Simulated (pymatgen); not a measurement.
# Ca₃GeN seen with X-rays and with neutrons

Ca₃GeN, cubic, space group Pm3̄m (No. 221); a = 4.757 Å. Both patterns were computed from this one structure by kinematic theory, for Cu Kα radiation (1.5418 Å) and neutrons of 1.909 Å (nuclear scattering alone). The axis d doesn’t depend on the wavelength, so lines of the same planes stand at the same place.

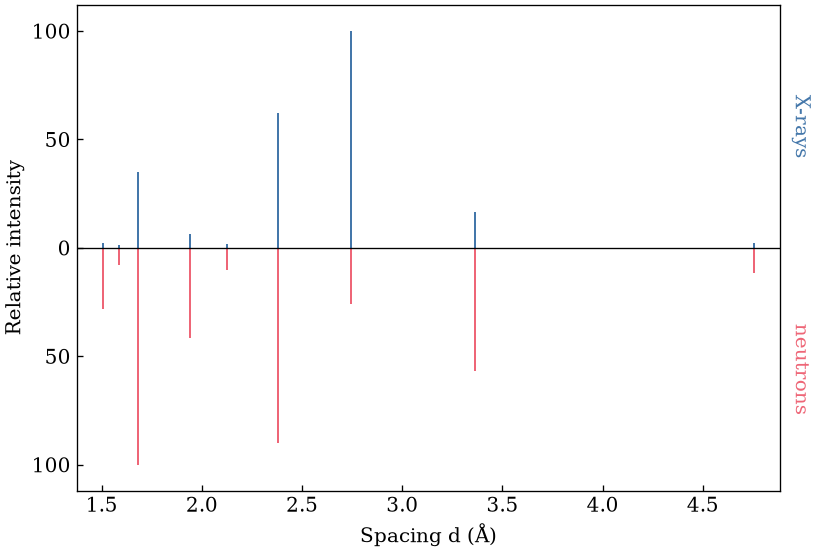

In the range that both cover, (111) (d = 2.747 Å) is the strongest line with X-rays and (220) (d = 1.682 Å) with neutrons. (220) goes from 35 % with X-rays to 100 % with neutrons. (111) goes from 100 % with X-rays to 26 % with neutrons. X-rays scatter from electrons, so Ge with 32 of them outweighs N with 7, and the atoms' scattering falls off towards small d. Neutrons scatter from nuclei, without such a fall-off, and with scattering lengths that have nothing to do with the number of electrons: 8.2 fm for Ge, 4.7 fm for Ca and 9.4 fm for N. The X-ray pattern was computed with B factors of 1.1 to 1.6 Å², the neutron pattern with the atoms at rest. Both patterns are scaled to their strongest line in the range shown; lines under about 0.5 % are missing.

Measured cost of the runs behind these results (pymatgen, Ca3GeN), all on 1 thread of Arm Neoverse N1, shared host:

| run | wall time |
| --- | --- |
| X-ray powder pattern | 1.9 s |
| neutron powder pattern | 1.9 s |
